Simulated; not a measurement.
## WS$_{2}$: single-point calculation

System: WS$_{2}$ (P6₃/mmc, 6 atoms in the cell).
Method: DFT PBE, scalar-relativistic, plane waves, PAW, no spin polarisation.

The structure was made by swapping elements on the sites of another compound; it need not be a known phase. It belongs to a series of runs on one base structure; here: band edges sought over the zone.

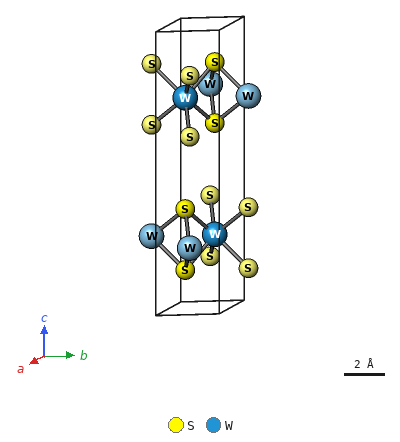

**Figure 1.** The structure as given in the input (ball-and-stick view of the cell of the calculation, seen slightly off an axis; neighbours outside the cell are drawn fainter).

**The input**
```yaml
crystal:
  lattice:
    - [3.1873440259, 0.0, 0.0]
    - [-1.593672013, 2.760320897, 0.0]
    - [0.0, 0.0, 14.6152601952]
  atoms:
    - { symbol: S, position: [0.3333333333, 0.6666666667, 0.6425165788] }
    - { symbol: S, position: [0.6666666667, 0.3333333333, 0.1425165788] }
    - { symbol: S, position: [0.6666666667, 0.3333333333, 0.3574834212] }
    - { symbol: S, position: [0.3333333333, 0.6666666667, 0.8574834212] }
    - { symbol: W, position: [0.3333333333, 0.6666666667, 0.25] }
    - { symbol: W, position: [0.6666666667, 0.3333333333, 0.75] }
basis:
  ecutwfc: 420
kpoints:
  mp_grid: { grid: [12, 12, 2] }
  band_path: { path: [VBM, CBM], npoints: 2 }
hamiltonian:
  xc: pbe
scf:
  occupations: { method: gaussian, width: 0.02 }
output:
  forces: true
  stress: true
  eigenvalues: true
checkpoint:
  read: start.run
  write: ck
  compress: false
  write_wavefunctions: false
  write_every: 100000
```

Run on 1 thread of AMD EPYC (Zen 5), 32 GiB of memory available, shared host.

Command:
```bash
dft run input.yaml --threads 1 --pin off --max-ram 2560MiB --backend cpu --events-out ev --progress --plain --runs-dir out
```

**Log**
```
Engine: dft, x86_64-unknown-linux-gnu
Pseudopotentials: kind: paw
Pseudopotential: S, paw, valence charge 6, recommended cutoff 420 eV (normal), S.paw
Pseudopotential: W, paw, valence charge 14, recommended cutoff 420 eV (normal), W.paw
Functional definition: PBE
  parameter kappa = 0.804
  parameter beta = 0.06672455060314922
  exchange = pbe_x(kappa = kappa, mu = beta*pi^2/3)
  correlation = pbe_c(beta = beta)
Crystal: 6 atoms, lattice volume = 128.586 Å³
Basis set: ecut = 420 eV, 2545 PW (Γ), exchange–correlation on 48×48×200 points (8 copies of the dense FFT grid, shifted against one another)
Bands: 32, of which v1, the nominal top of the filled ones, is band 26 counted from 1 (25 counted from 0)
Symmetry: 24 space group operations
Space group: P63/mmc (ITA 194), of the structure as read, at distance tolerance 5.0e-5 Å
k-points: 38 of 288
Non-local potential: S, projectors of the file, l = 0: 2, l = 1: 2, l = 2: 2
Non-local potential: W, projectors of the file, l = 0: 3, l = 1: 2, l = 2: 2, l = 3: 1
PAW form: soft (Blöchl's): semilocal exchange-correlation on the pseudo side does not see the compensation charge
PAW one-centre angular grid: S, 110 points (default); XC on 64 Gauss nodes
PAW one-centre angular grid: W, 590 points (default); XC on 64 Gauss nodes
Initial density: read from a saved state, or passed on in memory by an earlier SCF of this step, an earlier step, the calling program or the single point that the run made first
Initial wavefunctions: pseudopotential atomic-orbital guess
Functional: x = pbe(κ = 0.804, μ = 0.2195149727645171), c = pbe(β = 0.06672455060314922)
iter 1 solved again at ethr=3.96e-7 eV; its pass at ethr=3.10e-3 eV (dr2=2.06e-4 eV) is discarded
SCF iter   1: F=—  HF=-24382.882681 eV  |F-HF|=—  |Δ(HF+E_count)|=         —  Δρ=5.99e-7  dr2=4.74e-10  ethr=3.96e-7  ⟨swp⟩=4.1  Hψ=9420  notcnv=0
eigensolver tolerance schedule: the retry pair's looser diagonalisation over-reported the residual by 434365.53 of it (diagonalisation noise at an unbounded share of the residual, at the tolerance the schedule requests for it); recorded, not acted on — ethr = c·dr2/N_el stays at c = 1.0e-1
preconditioner: auto → Resta (q_TF=auto, 2.346 Å⁻¹)  ε∞=6.6  [insulator: Δε(μ)=1.600 eV  Ē_g=8.303 eV  σ=0.020 eV  W_gap=1.00  n_scr=28 (ndim 8)  ℏωp=19.6 eV  f_vac=0.171  D(μ)=0.00/eV (n_scr^D=0)  ε∞_Penn≈6.6]
SCF iter   2: F=—  HF=-24382.882682 eV  |F-HF|=—  |Δ(HF+E_count)|=   4.34e-7  Δρ=3.10e-7  dr2=1.81e-10  ethr=1.00e-12  ⟨swp⟩=8.2  Hψ=6420  notcnv=0
SCF iter   3: F=-24382.882682 eV  HF=-24382.882682 eV  |F-HF|=3.27e-11  |Δ(HF+E_count)|=    0.00e0  Δρ=2.19e-7  dr2=1.05e-10  ethr=1.00e-12  ⟨swp⟩=1.0  Hψ=2584  notcnv=0
SCF 1 converged in 3 iterations: F = -24382.882682 eV  dr2 = 1.05e-10
  greatest PAW one-centre occupation: 1.000 electrons in one spin orbital (limit 2), on the W atom at site 5 (counted from 0), in its partial waves of l = 0
NSCF: frozen V_eff on 28 k-points
NSCF: frozen V_eff on 28 k-points
NSCF: frozen V_eff on 28 k-points
NSCF: frozen V_eff on 5 k-points
NSCF: frozen V_eff on 13 k-points
NSCF: frozen V_eff on 6 k-points
NSCF: frozen V_eff on 6 k-points
NSCF: frozen V_eff on 6 k-points
NSCF: frozen V_eff on 1 k-points
NSCF: frozen V_eff on 5 k-points
NSCF: frozen V_eff on 1 k-points
NSCF: frozen V_eff on 3 k-points
SCF converged after 3 iterations
Free energy (F): -24382.882682 eV
Harris-Foulkes:  -24382.882682 eV  (|F-HF|=3.27e-11)
Internal energy: -24382.882682 eV  (E = F + TS)
E sigma→0 (E₀):  -24382.882682 eV
Fermi energy:    9.210497 eV
--- Per-component energies (eV) ---
  E_band       = -520.888586
  E_kinetic    = 1330.072565
  E_local      = -5211.036764  (includes V_loc(G=0)·N_el)
  E_nonlocal   = 114.499148
  E_hartree    = 2172.155598
  E_xc         = -923.317001
  E_vxc        = -828.689264  (∫ρ·V_xc dr)
  E_paw        = -19526.117306  (= ΣΔE_a)
  E_vpaw       = -270.044918  (= ΣTr[D̂ρ^β])
  E_aug_tail   = -0.000116  (compensation charges beyond the density's cutoff)
  E_ewald      = -2339.138807
  E_smearing   = -0.000000  (= −TS)
  E_closure    = -0.000000  (closes the sum)
  Σ components = -24382.882682   (vs F -24382.882682, Δ=0.00e0)
--- Forces (eV/Å), atoms counted from 1 ---
  atom   1  S     -0.00000000     0.00000000    -0.00537262
  atom   2  S      0.00000000    -0.00000000    -0.00537262
  atom   3  S      0.00000000    -0.00000000     0.00537262
  atom   4  S     -0.00000000     0.00000000     0.00537262
  atom   5  W      0.00000000     0.00000000     0.00000000
  atom   6  W      0.00000000    -0.00000000     0.00000000
  max |Σ_I F_I| component: 6.94e-18 eV/Å
--- Stress (GPa, compression-positive) ---
        0.055117       0.000000       0.000000
        0.000000       0.055117       0.000000
        0.000000       0.000000       0.079788
  P = ⅓ Tr σ = 0.0633 GPa (0.633 kbar)
--- Band table (eV; the first three rows and the last of 38) ---
  k-point 0: bands = ["-65.7612", "-65.7612", "-30.0336", "-30.0336", "-29.8853", "-29.8853", "-29.8853", "-29.8853", "-6.5353", "-6.5147", "-4.9227", "-4.8789", "1.7932", "1.9845", "5.3607", "5.3607", "5.3616", "5.3616", "5.7894", "6.4440", "6.5844", "6.5844", "6.5876", "6.5876", "7.9465", "8.4106", "11.0753", "11.0753", "11.0763", "11.0763", "11.2180", "11.2180"]
  k-point 1: bands = ["-65.7612", "-65.7612", "-30.0336", "-30.0336", "-29.8853", "-29.8853", "-29.8853", "-29.8853", "-6.5251", "-6.5251", "-4.9008", "-4.9008", "1.8855", "1.8855", "5.3611", "5.3611", "5.3611", "5.3611", "6.0847", "6.0847", "6.5860", "6.5860", "6.5860", "6.5860", "8.2150", "8.2150", "11.0757", "11.0757", "11.0757", "11.0757", "11.2254", "11.2254"]
  k-point 2: bands = ["-65.7601", "-65.7601", "-30.0296", "-30.0296", "-29.9077", "-29.9077", "-29.8905", "-29.8905", "-6.4220", "-6.4014", "-4.8803", "-4.8380", "1.9293", "2.1206", "5.0643", "5.0659", "5.4716", "5.4729", "5.4995", "5.8727", "6.4061", "6.4097", "6.6923", "6.9398", "7.9224", "8.3042", "10.8976", "10.9628", "10.9996", "11.0334", "11.1156", "11.1332"]
  k-point 37: bands = ["-65.7428", "-65.7428", "-30.1293", "-30.1293", "-30.0969", "-30.0969", "-29.9657", "-29.9657", "-4.1169", "-4.1169", "-4.0010", "-4.0010", "2.4787", "2.4787", "2.8772", "2.8772", "3.7443", "3.7443", "4.3229", "4.3229", "4.9800", "4.9800", "5.8377", "5.8377", "8.2009", "8.2009", "10.0109", "10.0109", "11.5337", "11.5337", "12.2062", "12.2062"]
```

**Key numbers**

```tsv
quantity	value
outcome	converged
space group (tolerance 0.01 Å)	P6₃/mmc (194)
electrons treated	52
free energy	−24382.8827 eV
Fermi energy	9.210 eV
gap on the k-point mesh	1.60 eV
gap on the band path	1.60 eV
pressure	0.06 GPa
largest force (length of the vector)	0.005 eV/Å
wall time	5.1 s
peak memory	0.48 GiB
```

Spin–orbit coupling is left out, which matters for W.
